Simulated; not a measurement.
# V_H(1) in BeH₂ by PBEsol and r²SCAN

An H vacancy (V_H(1)) in BeH₂ (Ibam), in a supercell of 72 atoms, run with PBEsol and with r²SCAN, both on PBEsol geometries, the first with 2 × 2 × 2 k-points, the second with 1 × 1 × 1 k-points. Chemical potentials are those of the pure elements in each functional. For H this is the H-rich limit, where the defect costs the most; other conditions shift all charge states alike. Each panel has its own valence edge at zero. The table lists the levels that lie inside the gap in both.

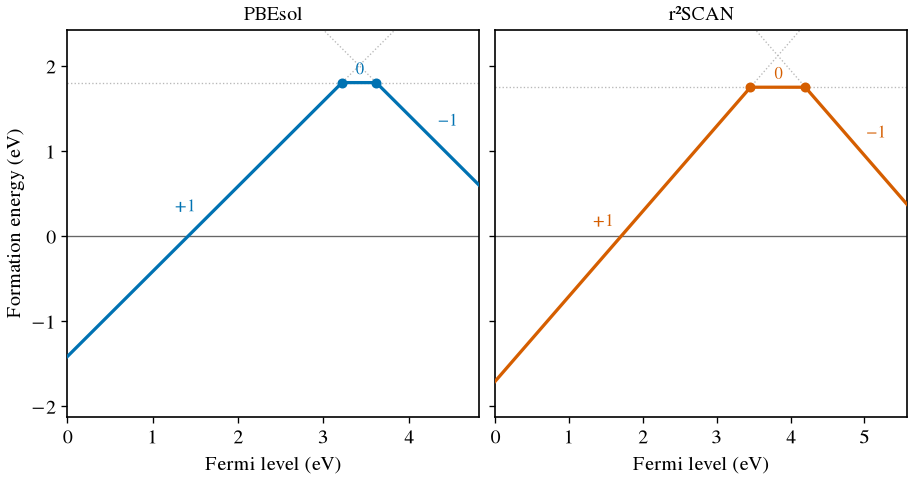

| level above the valence edge (eV) | PBEsol | r²SCAN |
| --- | --- | --- |
| ε(+1/0) | 3.22 | 3.46 |
| ε(0/−1) | 3.62 | 4.20 |
| gap | 4.83 | 5.58 |

The gap opens from 4.83 eV in PBEsol to 5.58 eV in r²SCAN. Through the gap the lowest state goes +1 → 0 → −1 in both. Of the levels inside both gaps, counted from each one's valence edge, ε(0/−1) moves the most, up by 0.58 eV. The k-points differ too, so differences of a tenth of an eV needn't come from the functional. Charge states from +1 to −1 were run. Where a line runs below zero the crystal would take up the defect until the Fermi level has moved. Dotted lines continue the other charge states. Whether BeH₂ takes this structure at room conditions isn't tested here.

Values given without a source come from calculations.

Wall times in the study that this comes from, which may hold more runs than are used here, all on 4 threads of Intel Xeon 6975P-C (Granite Rapids), shared host:

| run | level | formula | atoms | charge | k-mesh | cutoff | runs | wall time |
| --- | --- | --- | --- | --- | --- | --- | --- | --- |
| relaxation of atoms | PBEsol | Be24H47 | 71 | -1 to +1 | 1×1×1 | 420 eV | 2 | 16 to 20 s each |
| relaxation of atoms | PBEsol, spin-polarised | Be24H47 | 71 | 0 | 1×1×1 | 420 eV | 1 | 21 s |
| relaxation of atoms | PBEsol | BeH2 | 72 | 0 | 1×1×1 | 420 eV | 1 | 5.1 s |
| SCF and bands | PBEsol | BeH2 | 18 | 0 | 8×8×8 | 420 eV | 2 | 22 s each |
| SCF, from a saved state | PBEsol | Be24H47 | 71 | -1 to +1 | 2×2×2 | 420 eV | 2 | 10 to 11 s each |
| SCF, from a saved state | PBEsol, spin-polarised | Be24H47 | 71 | 0 | 2×2×2 | 420 eV | 2 | 19 to 21 s each |
| SCF and fields at the nuclei, from a saved state | PBEsol, spin-polarised | Be24H47 | 71 | 0 | 2×2×2 | 420 eV | 1 | 25 s |
| SCF | PBEsol | BeH2 | 72 | 0 | 2×2×2 | 420 eV | 1 | 7.7 s |
| place-levels (post-processing) | PBEsol | Be24H47 | 71 | 0 | – | – | 1 | 0.32 s |
| SCF | r2SCAN | Be24H47 | 71 | -1 to +1 | 1×1×1 | 500 eV | 2 | 7.3 to 7.4 s each |
| SCF and fields at the nuclei | r2SCAN, spin-polarised | Be24H47 | 71 | 0 | 1×1×1 | 500 eV | 1 | 28 s |
| SCF | r2SCAN | BeH2 | 72 | 0 | 1×1×1 | 500 eV | 1 | 5.1 s |
| SCF and bands | r2SCAN | BeH2 | 18 | 0 | 8×8×8 | 500 eV | 1 | 46 s |
| place-levels (post-processing) | r2SCAN | Be24H47 | 71 | 0 | – | – | 1 | 0.27 s |

Each time is that of one step. Some steps read the files of earlier runs, which need not all be listed here.
